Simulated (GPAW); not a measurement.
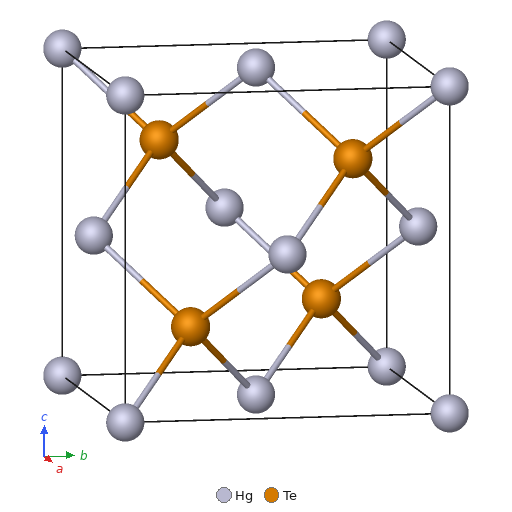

System: HgTe, space group F-43m (No. 216). The picture shows the conventional cell.

Input of the run:
```
from ase.eos import EquationOfState
from ase.io import Trajectory, read
from ase.units import GPa
from gpaw import GPAW, PW

atoms = read('HgTe.cif')

traj = Trajectory('eos.traj', 'w')
volumes, energies = [], []
for x in [0.94, 0.96, 0.98, 1.0, 1.02, 1.04, 1.06]:
    a = atoms.copy()
    a.set_cell(atoms.cell * x**(1 / 3), scale_atoms=True)
    calc = GPAW(mode=PW(600),
                xc='mBEEF',
                kpts={'size': (6, 6, 6), 'gamma': True},
                occupations={'name': 'fermi-dirac', 'width': 0.05},
                nbands=18,
                convergence={'density': 1e-05, 'energy': 1e-05},
                maxiter=150,
                txt=f'eos-{x:.2f}.txt')
    a.calc = calc
    energies.append(a.get_potential_energy(force_consistent=True))
    volumes.append(a.get_volume())
    p = -a.get_stress()[:3].mean() / GPa
    calc.write(f'eos-{x:.2f}.gpw')
    traj.write(a)
    print(f'{x:.2f} {volumes[-1]:10.4f} A^3 {energies[-1]:14.6f} eV {p:9.3f} GPa', flush=True)

v0, e0, B = EquationOfState(volumes, energies, eos='birchmurnaghan').fit()
print(f'V0 = {v0:.4f} A^3, E0 = {e0:.6f} eV, B0 = {B / GPa:.2f} GPa')
```

Run as:
```bash
OMP_NUM_THREADS=1 python run.py
```

Method: PAW DFT in plane waves, on a grid or in atomic orbitals, no spin polarisation; energies at scaled volumes of the given cell, shape and fractions fixed, counted from the fit's minimum, third-order Birch-Murnaghan fit (GPAW 26.7.0). Level: mBEEF.

- k mesh: 6×6×6
- occupations: Fermi–Dirac
- smearing width: 0.05 eV
- potentials: GPAW PAW data sets (gpaw data 1.2.1)
- wave cutoff: 600 eV
- program settings: basis pw

Describe the result: the energy and pressure against volume. The volume takes the values 31.22, 31.89, 32.55, 33.22, 33.88, 34.54, 35.21 Å³/atom.

A third-order Birch–Murnaghan fit gives V0 = 34.76 Å³/atom, B0 = 38.7 GPa and B′ = 5.2. The energy is 54.14 meV/atom at volume 31.22 Å³/atom and 0.69 meV/atom at 35.21 Å³/atom; the lowest computed point is at volume 34.54 Å³/atom (0.15 meV/atom), in a single well. The pressure falls from 5.46 GPa at volume 31.22 Å³/atom to −0.51 GPa at 35.21 Å³/atom, and changes sign near 34.74 Å³/atom.

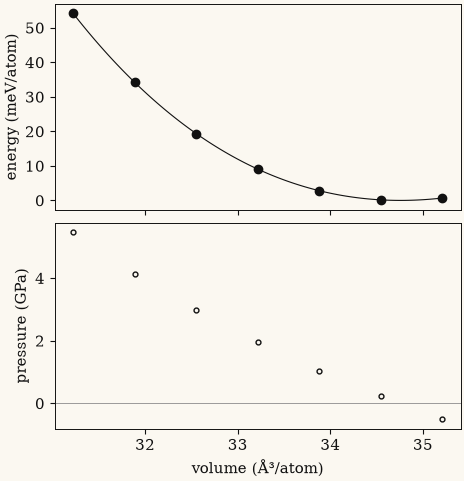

Limits of the calculation: the fit and the printed pressures don't fully agree, or the minimum lies near the end of the range; spin-orbit coupling left out, heavy elements.

Time and hardware: the mBEEF equation of state behind this (2 atoms in its input) needed 7.9 min on one thread of Arm Neoverse V1. The host was shared with other jobs, which can slow a run.
